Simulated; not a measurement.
# Geometry relaxation of Ga12GeP12H4 (part 1 of 5)

- system: Ga12GeP12H4 (slab, 29 atoms in the cell)
- method: DFT PBE+D3(BJ), scalar-relativistic, plane waves, PAW, no spin polarisation

The structure derives from an entry of the Crystallography Open Database. The input holds or restrains some coordinates. Forces given for the steps count only the free coordinates. It belongs to a series of runs on one base structure; here: 1 GeH4 a cell, inverted, over a hollow P-Ga site.

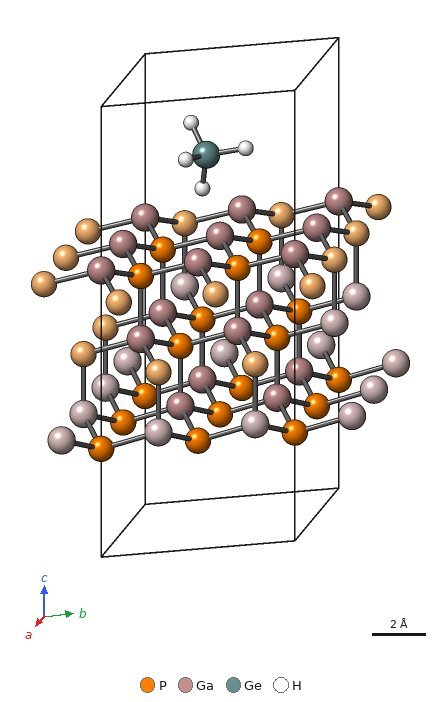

Figure 1. The starting structure (ball-and-stick view of the cell of the calculation, with the vacuum cut short, seen slightly off an axis; neighbours outside the cell are drawn fainter). An atom can appear more than once, as a periodic image.

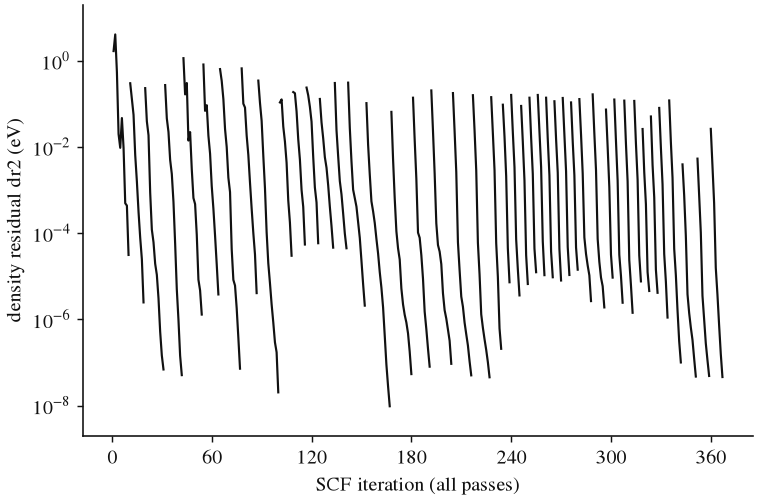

Figure 2. Convergence of the self-consistent field: density residual dr2 against the SCF iteration. The dotted lines part the SCF passes of the relaxation: geometry steps, rejected trials and re-solves on a re-selected basis. The 44 passes take 5 to 15 iterations each, 367 in all.

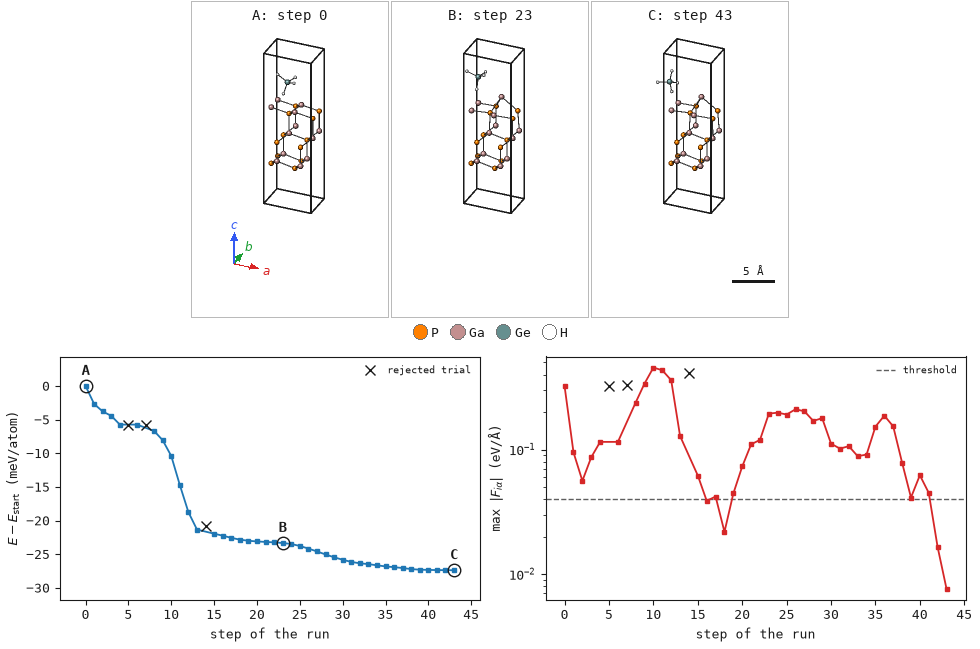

Figure 3. Frames of the restrained relaxation (ball-and-stick view of the cell of the calculation, with the vacuum cut short (origin shifted), seen slightly off an axis) above the curves, on which the letters mark them (the first geometry is step 0 here and step 1 in the log).

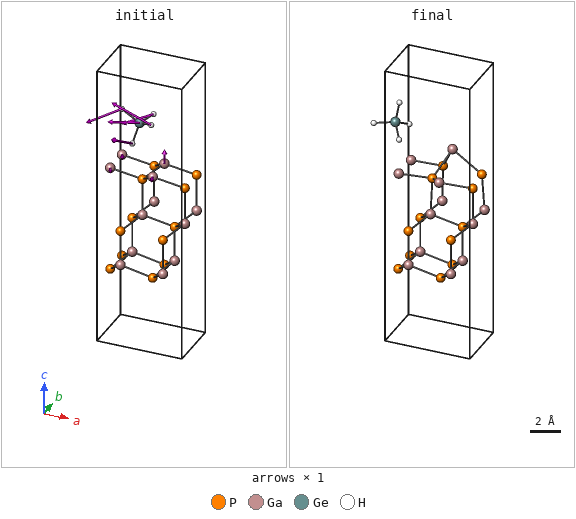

Figure 4. Before (left) and after (right) the restrained relaxation, at one scale (ball-and-stick view of the cell of the calculation, with the vacuum cut short (origin shifted), seen slightly off an axis). The pink arrows give the displacements, at true length. After 43 geometry steps the energy has fallen by 27.4 meV per atom. The largest force component goes from 0.32 to 0.0076 eV/Å. The line search rejected the trial steps at points 5, 7, 14 (counted from 0) and went back. The atom that moves furthest is H28 (3.10 Å). Largest moves by element: H 3.10 Å, Ge 2.20 Å, Ga 1.01 Å, P 0.20 Å. The lattice vectors keep their values. Distances before and after: P19–Ga21 2.324 → 2.620 Å, P17–Ga21 2.324 → 2.612 Å, P18–Ga24 2.324 → 2.358 Å, P17–Ga23 2.324 → 2.291 Å. Among the angles that change: P19–Ga21–P20 111.9° → 84.4°, P17–Ga21–P19 111.9° → 84.6°, Ga15–P17–Ga21 106.9° → 133.5°. (Atoms are counted from 1 in the order of the input.)

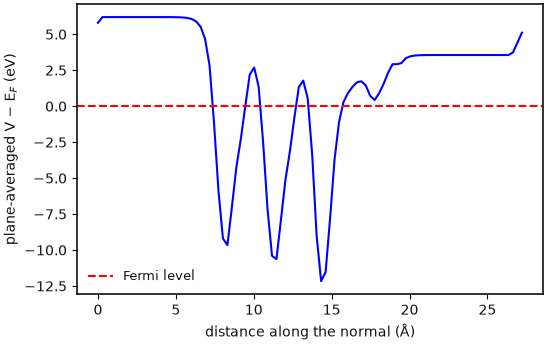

Figure 5. Plane average of the electrostatic potential energy of an electron across the cell, from the Fermi level. The vacuum level lies 3.56 eV above the Fermi level on the upper side and 6.20 eV on the lower.

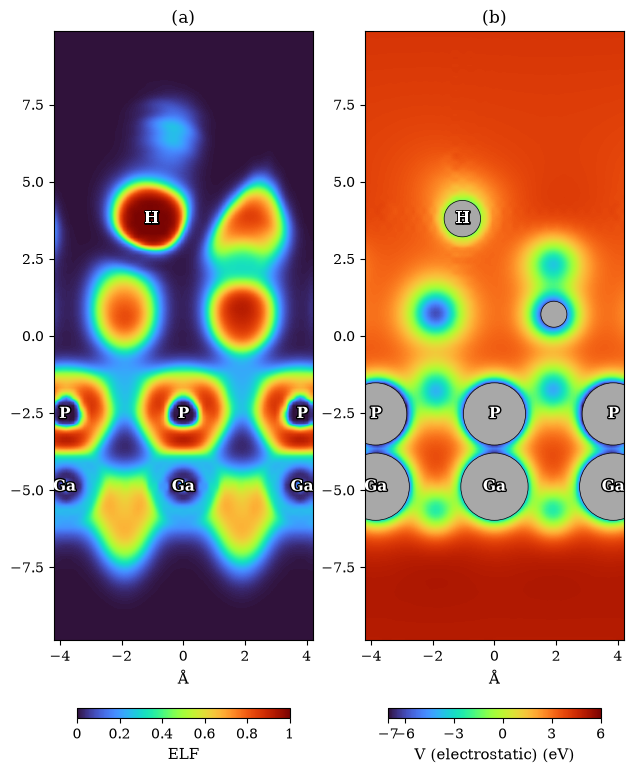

Figure 6. (a) ELF; (b) electrostatic potential (local pseudopotential plus Hartree) felt by an electron on the (010) plane of the calculation cell, a cut from vacuum to vacuum. Grey discs, where drawn, cover atomic cores. The section cuts through Ga, P and H sites. Ga–P (2.36 Å): the ELF is about 0.70 at the midpoint. The strong features right at Ga lie inside the PAW spheres (semicore, d or f shells) and say nothing about bonding. In a PAW calculation such maps are meaningful between the atoms, not at the nuclei.

The input and output of the run follow.

**Input**
```yaml
crystal:
  lattice:
    - [7.7015734665, 0.0, 0.0]
    - [-3.8507867332, 6.6697582711, 0.0]
    - [0.0, 0.0, 27.5025469535]
  atoms:
    - { symbol: P, position: [0.5, 0.0, 0.2908821504] }
    - { symbol: P, position: [0.5, 0.5, 0.2908821504] }
    - { symbol: P, position: [0.0, 0.0, 0.2908821504] }
    - { symbol: P, position: [0.0, 0.5, 0.2908821504] }
    - { symbol: Ga, position: [0.1666666667, 0.8333333333, 0.3194627234] }
    - { symbol: Ga, position: [0.1666666667, 0.3333333333, 0.3194627234] }
    - { symbol: Ga, position: [0.6666666667, 0.8333333333, 0.3194627234] }
    - { symbol: Ga, position: [0.6666666667, 0.3333333333, 0.3194627234] }
    - { symbol: P, position: [0.6666666667, 0.8333333333, 0.4052044423] }
    - { symbol: P, position: [0.6666666667, 0.3333333333, 0.4052044423] }
    - { symbol: P, position: [0.1666666667, 0.8333333333, 0.4052044423] }
    - { symbol: P, position: [0.1666666667, 0.3333333333, 0.4052044423] }
    - { symbol: Ga, position: [0.3333333333, 0.6666666667, 0.4315338947] }
    - { symbol: Ga, position: [0.3333333333, 0.1666666667, 0.4315338947] }
    - { symbol: Ga, position: [0.8333333333, 0.6666666667, 0.4315338947] }
    - { symbol: Ga, position: [0.8333333333, 0.1666666667, 0.4315338947] }
    - { symbol: P, position: [0.8333333333, 0.6666666667, 0.5217450796] }
    - { symbol: P, position: [0.8333333333, 0.1666666667, 0.5217450796] }
    - { symbol: P, position: [0.3333333333, 0.6666666667, 0.5217450796] }
    - { symbol: P, position: [0.3333333333, 0.1666666667, 0.5217450796] }
    - { symbol: Ga, position: [0.5, 0.5, 0.5463015528] }
    - { symbol: Ga, position: [0.5, 0.0, 0.5463015528] }
    - { symbol: Ga, position: [0.0, 0.5, 0.5463015528] }
    - { symbol: Ga, position: [0.0, 0.0, 0.5463015528] }
    - { symbol: Ge, position: [0.2439285814, 0.3709227447, 0.6459977738] }
    - { symbol: H, position: [0.1666666667, 0.3333333333, 0.5928426968] }
    - { symbol: H, position: [0.3445513097, 0.5978771627, 0.6575894275] }
    - { symbol: H, position: [0.3990671966, 0.3003956884, 0.6524299053] }
    - { symbol: H, position: [0.0654441206, 0.2520930265, 0.6811327015] }
basis:
  ecutwfc: 420
kpoints:
  mp_grid: { grid: [3, 3, 1] }
hamiltonian:
  xc: pbe
  dispersion: d3bj
scf:
  occupations: { method: gaussian, width: 0.05 }
output:
  forces: true
  eigenvalues: true
  write_density: true
  write_potential: true
  elf: true
  volumetric_format: npy
relax:
  adjacent_minimum: "off"
  f_tol: 0.04
  max_steps: 100
  constraints: [{ sites: [0, 1, 2, 3, 4, 5, 6, 7, 8, 9, 10, 11] }]
efield:
  axis: 3
  dipole_correction: true
  ramp_width: 0.04
```

Launched with:
```bash
dft run input.yaml --threads 4 --pin off --max-ram 10240MiB --backend cpu --events-out ev --progress --plain --runs-dir out
```

**The program's output**
```
Engine: dft, x86_64-unknown-linux-gnu
Pseudopotentials: kind: paw
Pseudopotential: P, paw, valence charge 5, recommended cutoff 420 eV (normal), P.paw
Pseudopotential: Ga, paw, valence charge 13, recommended cutoff 420 eV (normal), Ga.paw
Pseudopotential: Ge, paw, valence charge 14, recommended cutoff 420 eV (normal), Ge.paw
Pseudopotential: H, paw, valence charge 1, recommended cutoff 420 eV (normal), H.paw
Functional definition: PBE
  parameter kappa = 0.804
  parameter beta = 0.06672455060314922
  exchange = pbe_x(kappa = kappa, mu = beta*pi^2/3)
  correlation = pbe_c(beta = beta)
Crystal: 29 atoms, lattice volume = 1412.741 Å³
Basis set: ecut = 420 eV, 27541 PW (Γ), exchange–correlation on 108×108×384 points (8 copies of the dense FFT grid, shifted against one another)
Bands: 146, of which v1, the nominal top of the filled ones, is band 117 counted from 1 (116 counted from 0)
Symmetry: 1 space group operations
Space group: P1 (ITA 1), of the structure as read, at distance tolerance 1.1e-4 Å
k-points: 5 of 9 (time reversal used)
Non-local potential: P, projectors of the file, l = 0: 2, l = 1: 2, l = 2: 2
Non-local potential: Ga, projectors of the file, l = 0: 2, l = 1: 2, l = 2: 3, l = 3: 1
Non-local potential: Ge, projectors of the file, l = 0: 2, l = 1: 2, l = 2: 3, l = 3: 1
Non-local potential: H, projectors of the file, l = 0: 2, l = 1: 1
PAW form: soft (Blöchl's): semilocal exchange-correlation on the pseudo side does not see the compensation charge
PAW one-centre angular grid: P, 110 points (default); XC on 64 Gauss nodes
PAW one-centre angular grid: Ga, 590 points (default); XC on 64 Gauss nodes
PAW one-centre angular grid: Ge, 590 points (default); XC on 64 Gauss nodes
PAW one-centre angular grid: H, 110 points (default); XC on 64 Gauss nodes
Initial density: superposition of atomic densities (neutral atoms: chi_scale 0, normalization atom), corrected by the library's trained network
Initial wavefunctions: pseudopotential atomic-orbital guess
Functional: x = pbe(κ = 0.804, μ = 0.2195149727645171), c = pbe(β = 0.06672455060314922)
SCF iter   1: F=—  HF=-58830.074380 eV  |F-HF|=—  |Δ(HF+E_count)|=         —  Δρ=2.18e-3  dr2=1.68e0  ethr=1.77e-3  p=0.575 e·Å  D=7.36e-2 V/Å  ΔV_dip=-2.02 eV  dr2_dipole=8.49e-1  V_vac-E_F(+/−)=3.91/5.93 eV  ⟨swp⟩=8.8  Hψ=3701  notcnv=0  defer=50
efield: sawtooth ramp at fractional position 0.9660 (placed from the atoms, in the widest stretch of the axis that holds none; the zero of the levels goes with the place), width 0.0400; the density the first Hamiltonian is built on has a dipole p = 0.575 e·Å; the dipole correction subtracts the counter field D = 7.36e-2 V/Å, which shifts the + side's vacuum level by -2.02 eV against the − side's; the planar-averaged density in the ramp window peaks in size at 1.2e-5 e/Å³
preconditioner: auto → LDOS  [insulator: Δε(μ)=0.066 eV  Ē_g=13.453 eV  σ=0.050 eV  W_gap=0.60  n_scr=214 (ndim 8)  ℏωp=14.8 eV  f_vac=0.578  D(μ)=9.94/eV (n_scr^D=38)  ε∞_Penn≈2.2  β→1.0]
SCF iter   2: F=—  HF=-58830.053885 eV  |F-HF|=—  |Δ(HF+E_count)|=   2.05e-2  Δρ=4.21e-3  dr2=4.09e0  ethr=7.20e-4  p=0.757 e·Å  D=9.70e-2 V/Å  ΔV_dip=-2.67 eV  dr2_dipole=1.68e0  V_vac-E_F(+/−)=3.51/6.18 eV  ⟨swp⟩=2.2  Hψ=868  notcnv=0  defer=110  recentre
SCF iter   3: F=—  HF=-58829.998071 eV  |F-HF|=—  |Δ(HF+E_count)|=   5.58e-2  Δρ=1.28e-3  dr2=5.46e-1  ethr=7.20e-4  p=0.648 e·Å  D=8.30e-2 V/Å  ΔV_dip=-2.28 eV  dr2_dipole=2.83e-1  V_vac-E_F(+/−)=3.72/6.00 eV  ⟨swp⟩=2.0  Hψ=656  notcnv=0  defer=110
SCF iter   4: F=—  HF=-58829.980862 eV  |F-HF|=—  |Δ(HF+E_count)|=   1.72e-2  Δρ=8.09e-4  dr2=1.99e-2  ethr=2.33e-4  p=0.723 e·Å  D=9.26e-2 V/Å  ΔV_dip=-2.55 eV  dr2_dipole=1.18e-3  V_vac-E_F(+/−)=3.53/6.08 eV  ⟨swp⟩=1.4  Hψ=846  notcnv=0  defer=110
SCF iter   5: F=—  HF=-58829.976451 eV  |F-HF|=—  |Δ(HF+E_count)|=   4.41e-3  Δρ=4.59e-4  dr2=9.55e-3  ethr=8.49e-6  p=0.731 e·Å  D=9.37e-2 V/Å  ΔV_dip=-2.58 eV  dr2_dipole=5.82e-4  V_vac-E_F(+/−)=3.50/6.08 eV  ⟨swp⟩=2.0  Hψ=1159  notcnv=0  defer=110
SCF iter   6: F=—  HF=-58829.977055 eV  |F-HF|=—  |Δ(HF+E_count)|=   6.04e-4  Δρ=4.96e-4  dr2=4.69e-2  ethr=4.08e-6  p=0.747 e·Å  D=9.56e-2 V/Å  ΔV_dip=-2.63 eV  dr2_dipole=1.77e-2  V_vac-E_F(+/−)=3.45/6.09 eV  ⟨swp⟩=2.0  Hψ=782  notcnv=0  defer=110  recentre
SCF iter   7: F=—  HF=-58829.975968 eV  |F-HF|=—  |Δ(HF+E_count)|=   1.09e-3  Δρ=2.18e-4  dr2=9.53e-3  ethr=4.08e-6  p=0.751 e·Å  D=9.61e-2 V/Å  ΔV_dip=-2.64 eV  dr2_dipole=3.89e-3  V_vac-E_F(+/−)=3.43/6.08 eV  ⟨swp⟩=2.0  Hψ=682  notcnv=0  defer=110
SCF iter   8: F=—  HF=-58829.975865 eV  |F-HF|=—  |Δ(HF+E_count)|=   1.03e-4  Δρ=7.56e-5  dr2=4.94e-4  ethr=4.07e-6  p=0.749 e·Å  D=9.60e-2 V/Å  ΔV_dip=-2.64 eV  dr2_dipole=1.20e-4  V_vac-E_F(+/−)=3.43/6.07 eV  ⟨swp⟩=1.0  Hψ=620  notcnv=0  defer=110
SCF iter   9: F=—  HF=-58829.975867 eV  |F-HF|=—  |Δ(HF+E_count)|=   1.20e-6  Δρ=5.12e-5  dr2=4.36e-4  ethr=2.11e-7  p=0.750 e·Å  D=9.60e-2 V/Å  ΔV_dip=-2.64 eV  dr2_dipole=1.48e-4  V_vac-E_F(+/−)=3.43/6.07 eV  ⟨swp⟩=2.0  Hψ=787  notcnv=0  defer=110
SCF iter  10: F=-58829.975827 eV  HF=-58829.975854 eV  |F-HF|=2.67e-5  |Δ(HF+E_count)|=   1.25e-5  Δρ=2.69e-5  dr2=3.12e-5  ethr=1.71e-8  p=0.750 e·Å  D=9.61e-2 V/Å  ΔV_dip=-2.64 eV  dr2_dipole=2.19e-6  V_vac-E_F(+/−)=3.43/6.07 eV  ⟨swp⟩=23.2  Hψ=9170  notcnv=0
SCF 1 converged in 10 iterations: F = -58829.975827 eV  dr2 = 3.12e-5
  greatest PAW one-centre occupation: 0.998 electrons in one spin orbital (limit 2), on the Ge atom at site 24 (counted from 0), in its partial waves of l = 2
relax step   1: F+E_penalty+E_count = -58829.97582735 eV  Δ(F+E_penalty+E_count) = +0.000e0 eV  max|allowed force component| = 3.206e-1 eV/Å  Δτ_max = 0.0000 Å  (10 SCF iters, dr2 threshold 4.00e-5 eV, accepted)
Initial density: handed on by an earlier stage of this run
Initial wavefunctions: those handed on with the density
iter 1 solved again at ethr=1.28e-4 eV; its pass at ethr=3.10e-3 eV (dr2=3.00e-1 eV) is discarded
```

Timing: the PBE+D3(BJ) relaxation behind this (29 atoms in its input) took 22 min (wall time) on 4 threads of Intel Xeon Platinum 8488C (Sapphire Rapids), with a peak memory of 4.3 GiB. The host was shared with other jobs. The program was a development build.
